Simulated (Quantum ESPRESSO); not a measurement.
## HfO2 (Fm-3m): a volume series of phonon spectra

Aim: how the vibrations of HfO2 shift with volume, and the expansion that follows.

Main program and level: Quantum ESPRESSO 7.5; DFT PBEsol, scalar-relativistic, plane waves, PseudoDojo norm-conserving pseudopotentials.

## Step 1: The structure

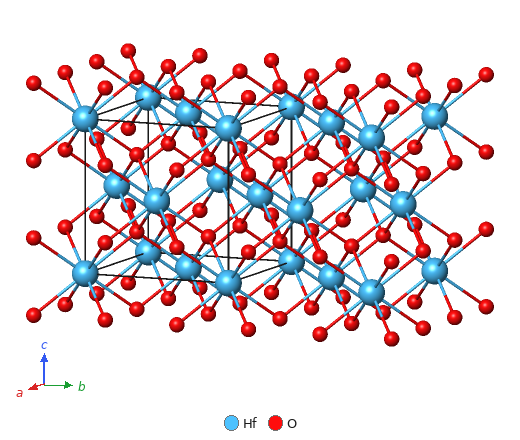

Start, viewed slightly off an axis; hafnium blue, oxygen red. 1×2×1 cells are drawn. This picture shows the conventional cell, with its axes. Some periodic images of atoms are drawn too.

As a file:

```cif
data_structure
_symmetry_space_group_name_H-M 'P 1'
_symmetry_Int_Tables_number 1
_cell_length_a 3.6169
_cell_length_b 3.6169
_cell_length_c 3.6169
_cell_angle_alpha 60.000
_cell_angle_beta 60.000
_cell_angle_gamma 60.000
_cell_volume 33.46
loop_
_atom_site_label
_atom_site_type_symbol
_atom_site_fract_x
_atom_site_fract_y
_atom_site_fract_z
_atom_site_occupancy
Hf1 Hf 0.00000 0.00000 0.00000 1
O2 O 0.25000 0.25000 0.25000 1
O3 O 0.75000 0.75000 0.75000 1
```

## Step 2: Probe on a coarse mesh

A cheap single point shows whether the cell is a metal or an insulator and how far it is from rest; that sets the k-mesh and the occupations of what follows.

The input, probe.in:

```
&control
   calculation = 'scf'
   prefix = 'x'
   outdir = './tmp'
   pseudo_dir = './pseudo'
   tprnfor = .true.
   tstress = .true.
   verbosity = 'high'
/
&system
   ibrav = 0
   nat = 3
   ntyp = 2
   ecutwfc = 84.0
   occupations = 'smearing'
   smearing = 'gaussian'
   degauss = 0.01
/
&electrons
   conv_thr = 1.0d-07
   mixing_beta = 0.7
   electron_maxstep = 100
/
ATOMIC_SPECIES
 Hf    178.4900  Hf.upf
 O      15.9990  O.upf
CELL_PARAMETERS angstrom
     0.000000000    2.557500000    2.557500000
     2.557500000    0.000000000    2.557500000
     2.557500000    2.557500000    0.000000000
ATOMIC_POSITIONS crystal
 Hf     0.000000000   0.000000000   0.000000000
 O      0.250000000   0.250000000   0.250000000
 O      0.750000000   0.750000000   0.750000000
K_POINTS automatic
 6 6 6 0 0 0
```

Launch:

```sh
OMP_NUM_THREADS=1 mpirun -n 8 pw.x -nk 8 -in probe.in > probe.out
```

The log of the run:

```text
Program PWSCF v.7.5

     This program is part of the open-source Quantum ESPRESSO suite
     for quantum simulation of materials; please cite
         "P. Giannozzi et al., J. Phys.:Condens. Matter 21 395502 (2009);
         "P. Giannozzi et al., J. Phys.:Condens. Matter 29 465901 (2017);
         "P. Giannozzi et al., J. Chem. Phys. 152 154105 (2020);
     in publications or presentations arising from this work. More details at

     Message from routine setup:
     using ibrav=0 with symmetry is DISCOURAGED, use correct ibrav instead

     G-vector sticks info
     --------------------
     sticks:   dense  smooth     PW     G-vecs:    dense   smooth      PW
     Sum        1069    1069    313                23505    23505    3767

     Using Slab Decomposition

     bravais-lattice index     =            0
     lattice parameter (alat)  =       6.8349  a.u.
     unit-cell volume          =     225.7738 (a.u.)^3
     number of atoms/cell      =            3
     number of atomic types    =            2
     number of electrons       =        24.00
     number of Kohn-Sham states=           16
     kinetic-energy cutoff     =      84.0000  Ry
     charge density cutoff     =     336.0000  Ry
     scf convergence threshold =      1.0E-07
     mixing beta               =       0.7000
     number of iterations used =            8  plain     mixing
     Exchange-correlation= PBESOL
                           (   1   4  10   8   0   0   0)

     celldm(1)=   6.834858  celldm(2)=   0.000000  celldm(3)=   0.000000
     celldm(4)=   0.000000  celldm(5)=   0.000000  celldm(6)=   0.000000

     crystal axes: (cart. coord. in units of alat)
               a(1) = (   0.000000   0.707107   0.707107 )
               a(2) = (   0.707107   0.000000   0.707107 )
               a(3) = (   0.707107   0.707107   0.000000 )

     reciprocal axes: (cart. coord. in units 2 pi/alat)
               b(1) = ( -0.707107  0.707107  0.707107 )
               b(2) = (  0.707107 -0.707107  0.707107 )
               b(3) = (  0.707107  0.707107 -0.707107 )

     PseudoPot. # 1 for Hf read from file:
     ./pseudo/Hf.upf
     Pseudo is Norm-conserving + core correction, Zval = 12.0
     Using radial grid of 1656 points,  8 beta functions with:
                l(1) =   0
                l(2) =   0
                l(3) =   1
                l(4) =   1
                l(5) =   2
                l(6) =   2
                l(7) =   3
                l(8) =   3

     PseudoPot. # 2 for O  read from file:
     ./pseudo/O.upf
     Pseudo is Norm-conserving + core correction, Zval =  6.0
     Using radial grid of  936 points,  5 beta functions with:
                l(1) =   0
                l(2) =   0
                l(3) =   1
                l(4) =   1
                l(5) =   2

     atomic species   valence    mass     pseudopotential
     Hf               12.00   178.49000     Hf( 1.00)
     O                 6.00    15.99900     O ( 1.00)

     48 Sym. Ops., with inversion, found

                                    s                        frac. trans.

      isym =  1     identity

 cryst.   s( 1) = (     1          0          0      )
                  (     0          1          0      )
                  (     0          0          1      )

 cart.    s( 1) = (  1.0000000 -0.0000000  0.0000000 )
                  ( -0.0000000  1.0000000  0.0000000 )
                  ( -0.0000000  0.0000000  1.0000000 )

      isym =  2     180 deg rotation - cart. axis [0,0,1]

 cryst.   s( 2) = (     0          1         -1      )
                  (     1          0         -1      )
                  (     0          0         -1      )

 cart.    s( 2) = ( -1.0000000  0.0000000  0.0000000 )
                  (  0.0000000 -1.0000000  0.0000000 )
                  (  0.0000000 -0.0000000  1.0000000 )

      isym =  3     180 deg rotation - cart. axis [0,1,0]

 cryst.   s( 3) = (     0         -1          1      )
                  (     0         -1          0      )
                  (     1         -1          0      )

 cart.    s( 3) = ( -1.0000000 -0.0000000 -0.0000000 )
                  (  0.0000000  1.0000000 -0.0000000 )
                  (  0.0000000  0.0000000 -1.0000000 )

      isym =  4     180 deg rotation - cart. axis [1,0,0]

 cryst.   s( 4) = (    -1          0          0      )
                  (    -1          0          1      )
                  (    -1          1          0      )

 cart.    s( 4) = (  1.0000000  0.0000000 -0.0000000 )
                  ( -0.0000000 -1.0000000 -0.0000000 )
                  ( -0.0000000 -0.0000000 -1.0000000 )

      isym =  5     180 deg rotation - cart. axis [1,1,0]

 cryst.   s( 5) = (    -1          0          1      )
[...]
cart.    s( 5) = ( -0.0000000  1.0000000 -0.0000000 )
[...]
isym =  6     180 deg rotation - cart. axis [1,-1,0]

 cryst.   s( 6) = (     0         -1          0      )
[...]
cart.    s( 6) = (  0.0000000 -1.0000000 -0.0000000 )
[...]
isym =  7      90 deg rotation - cart. axis [0,0,-1]

 cryst.   s( 7) = (     0          1          0      )
[...]
cart.    s( 7) = (  0.0000000  1.0000000  0.0000000 )
[...]
isym =  8      90 deg rotation - cart. axis [0,0,1]

 cryst.   s( 8) = (     1          0         -1      )
[...]
cart.    s( 8) = ( -0.0000000 -1.0000000  0.0000000 )
[...]
isym =  9     180 deg rotation - cart. axis [1,0,1]

 cryst.   s( 9) = (    -1          1          0      )
[...]
cart.    s( 9) = (  0.0000000  0.0000000  1.0000000 )
[...]
isym = 10     180 deg rotation - cart. axis [-1,0,1]

 cryst.   s(10) = (     0          0         -1      )
[...]
cart.    s(10) = ( -0.0000000  0.0000000 -1.0000000 )
[...]
isym = 11      90 deg rotation - cart. axis [0,1,0]

 cryst.   s(11) = (     0          0          1      )
[...]
cart.    s(11) = ( -0.0000000 -0.0000000  1.0000000 )
[...]
isym = 12      90 deg rotation - cart. axis [0,-1,0]

 cryst.   s(12) = (     1         -1          0      )
[...]
cart.    s(12) = (  0.0000000 -0.0000000 -1.0000000 )
[...]
isym = 13     180 deg rotation - cart. axis [0,1,1]

 cryst.   s(13) = (     1          0          0      )
[...]
cart.    s(13) = ( -1.0000000  0.0000000 -0.0000000 )
[...]
occupation numbers
     1.0000   1.0000   1.0000   1.0000   1.0000   1.0000   1.0000   1.0000
     1.0000   1.0000   1.0000   1.0000   0.0000   0.0000   0.0000   0.0000

          k =-0.3536-0.3536 0.3536 (  2938 PWs)   bands (ev):

   -49.4058 -18.2802 -17.9356 -17.9356  -5.4671  -4.4303   7.5635   7.5635
     8.7305   9.0831   9.9656   9.9656  16.2642  16.2642  18.5333  20.8842

     occupation numbers
     1.0000   1.0000   1.0000   1.0000   1.0000   1.0000   1.0000   1.0000
     1.0000   1.0000   1.0000   1.0000   0.0000   0.0000   0.0000   0.0000

          k = 0.2357 0.0000-0.0000 (  2922 PWs)   bands (ev):

[...]
occupation numbers
[...]
k = 0.3536 0.1179-0.1179 (  2933 PWs)   bands (ev):

[...]
occupation numbers
[...]
k =-0.2357-0.4714 0.4714 (  2937 PWs)   bands (ev):

[...]
occupation numbers
[...]
k =-0.1179-0.3536 0.3536 (  2936 PWs)   bands (ev):

[...]
occupation numbers
[...]
k = 0.0000-0.2357 0.2357 (  2918 PWs)   bands (ev):

[...]
occupation numbers
[...]
k = 0.4714 0.0000-0.0000 (  2918 PWs)   bands (ev):

[...]
occupation numbers
[...]
k =-0.1179-0.5893 0.5893 (  2937 PWs)   bands (ev):

[...]
occupation numbers
[...]
k =-0.0000-0.4714 0.4714 (  2950 PWs)   bands (ev):

[...]
occupation numbers
[...]
k =-0.7071 0.0000 0.0000 (  2954 PWs)   bands (ev):

[...]
occupation numbers
[...]
k =-0.2357-0.4714 0.7071 (  2938 PWs)   bands (ev):

[...]
occupation numbers
[...]
k =-0.1179-0.3536 0.5893 (  2944 PWs)   bands (ev):

   -49.4028 -18.1948 -18.1013 -17.9787  -4.9578  -4.6961   6.8870   6.9398
     8.7036   9.4154  10.5536  11.0209  16.3032  16.7488  18.5924  19.1658

     occupation numbers
     1.0000   1.0000   1.0000   1.0000   1.0000   1.0000   1.0000   1.0000
     1.0000   1.0000   1.0000   1.0000   0.0000   0.0000   0.0000   0.0000

          k =-0.7071 0.2357 0.0000 (  2954 PWs)   bands (ev):

   -49.4018 -18.2289 -18.0794 -18.0039  -4.8716  -4.6946   5.9950   7.4396
     8.7878   9.7429  10.3678  11.6360  16.0951  16.9863  18.3622  19.0310

     occupation numbers
     1.0000   1.0000   1.0000   1.0000   1.0000   1.0000   1.0000   1.0000
     1.0000   1.0000   1.0000   1.0000   0.0000   0.0000   0.0000   0.0000

     the Fermi energy is    13.9972 ev

!    total energy              =    -179.15471938 Ry
     estimated scf accuracy    <       0.00000002 Ry
     smearing contrib. (-TS)   =      -0.00000000 Ry
     internal energy E=F+TS    =    -179.15471938 Ry

     The total energy is F=E-TS. E is the sum of the following terms:
     one-electron contribution =     -27.69360857 Ry
     hartree contribution      =      27.90514755 Ry
     xc contribution           =     -44.89953213 Ry
     ewald contribution        =    -134.46672623 Ry

     convergence has been achieved in  10 iterations

     Forces acting on atoms (cartesian axes, Ry/au):

     atom    1 type  1   force =    -0.00000000    0.00000000    0.00000000
     atom    2 type  2   force =    -0.00000000    0.00000000    0.00000000
     atom    3 type  2   force =     0.00000000   -0.00000000   -0.00000000
     The non-local contrib.  to forces
     atom    1 type  1   force =     0.00000000    0.00000000   -0.00000000
     atom    2 type  2   force =     0.00000000    0.00000000   -0.00000000
     atom    3 type  2   force =    -0.00000000   -0.00000000    0.00000000
     The ionic contribution  to forces
     atom    1 type  1   force =    -0.00000000   -0.00000000   -0.00000000
     atom    2 type  2   force =    -0.00000000   -0.00000000   -0.00000000
     atom    3 type  2   force =     0.00000000    0.00000000   -0.00000000
     The local contribution  to forces
     atom    1 type  1   force =    -0.00000000   -0.00000000   -0.00000000
     atom    2 type  2   force =     0.00000000    0.00000000    0.00000000
     atom    3 type  2   force =     0.00000000    0.00000000    0.00000000
     The core correction contribution to forces
     atom    1 type  1   force =    -0.00000000   -0.00000000    0.00000000
     atom    2 type  2   force =    -0.00000000   -0.00000000   -0.00000000
     atom    3 type  2   force =    -0.00000000   -0.00000000   -0.00000000
     The Hubbard contrib.    to forces
     atom    1 type  1   force =     0.00000000    0.00000000    0.00000000
     atom    2 type  2   force =     0.00000000    0.00000000    0.00000000
     atom    3 type  2   force =     0.00000000    0.00000000    0.00000000
     The SCF correction term to forces
     atom    1 type  1   force =    -0.00000000    0.00000000    0.00000000
     atom    2 type  2   force =     0.00000000    0.00000000    0.00000000
     atom    3 type  2   force =    -0.00000000    0.00000000   -0.00000000

     Total force =     0.000000     Total SCF correction =     0.000000

     Computing stress (Cartesian axis) and pressure

          total   stress  (Ry/bohr**3)                   (kbar)     P=     -132.00
  -0.00089732  -0.00000000  -0.00000000         -132.00       -0.00       -0.00
  -0.00000000  -0.00089732  -0.00000000           -0.00     -132.00       -0.00
  -0.00000000  -0.00000000  -0.00089732           -0.00       -0.00     -132.00

     kinetic stress (kbar)  31686.37      0.00      0.00
                               -0.00  31686.37      0.00
                                0.00      0.00  31686.37

     local   stress (kbar)  -1535.64      0.00      0.00
                                0.00  -1535.64      0.00
                                0.00      0.00  -1535.64

     nonloc. stress (kbar)    -36.51     -0.00     -0.00
                               -0.00    -36.51     -0.00
                               -0.00     -0.00    -36.51

     hartree stress (kbar)   6060.62     -0.00      0.00
                               -0.00   6060.62      0.00
                                0.00      0.00   6060.62

     exc-cor stress (kbar)   5037.07      0.00     -0.00
                                0.00   5037.07      0.00
                               -0.00      0.00   5037.07

     corecor stress (kbar) -12139.55     -0.00     -0.00
                               -0.00 -12139.55     -0.00
                               -0.00     -0.00 -12139.55

     ewald   stress (kbar) -29204.36      0.00      0.00
                                0.00 -29204.36      0.00
                                0.00      0.00 -29204.36

     hubbard stress (kbar)      0.00      0.00      0.00
                                0.00      0.00      0.00
                                0.00      0.00      0.00

     DFT-D   stress (kbar)      0.00      0.00      0.00
[...]
XDM     stress (kbar)      0.00      0.00      0.00
[...]
dft-nl  stress (kbar)      0.00      0.00      0.00
                                0.00      0.00      0.00
                                0.00      0.00      0.00

     TS-vdW  stress (kbar)      0.00      0.00      0.00
                                0.00      0.00      0.00
                                0.00      0.00      0.00

     MDB     stress (kbar)      0.00      0.00      0.00
                                0.00      0.00      0.00
                                0.00      0.00      0.00

     3D-RISM stress (kbar)      0.00      0.00      0.00
                                0.00      0.00      0.00
                                0.00      0.00      0.00

     Writing all to output data dir ./tmp/x.save/ :
     XML data file, charge density, pseudopotentials, collected wavefunctions

   JOB DONE.
```

Wall time 3 s (8 MPI ranks of Arm Neoverse V1, shared host); 23 s of CPU time.

A gap read on the k-mesh alone can miss the band edges.

Numbers from this step:

```yaml
volume_per_atom: 11.15 Å³
pressure: -13.20 GPa
gap_on_the_k_mesh: 3.641 eV
```

The start is under -13 GPa at this level and looks like an insulator or semiconductor on this mesh.

[end of part 1 of 8]

[Logs are printed without paths, hosts, clocks, repeated set-up lines and the standing remarks that a program may print on its own settings, such as how far it seeks lower states.]

[Hosts, paths, dates, database ids (printed as entryN), source tags and the programs' standing remarks are cut or masked in the printed files.]

[A step with changed settings may run another functional than the one named; its input shows which.]

[Of the runs on displaced cells, only some may be shown.]
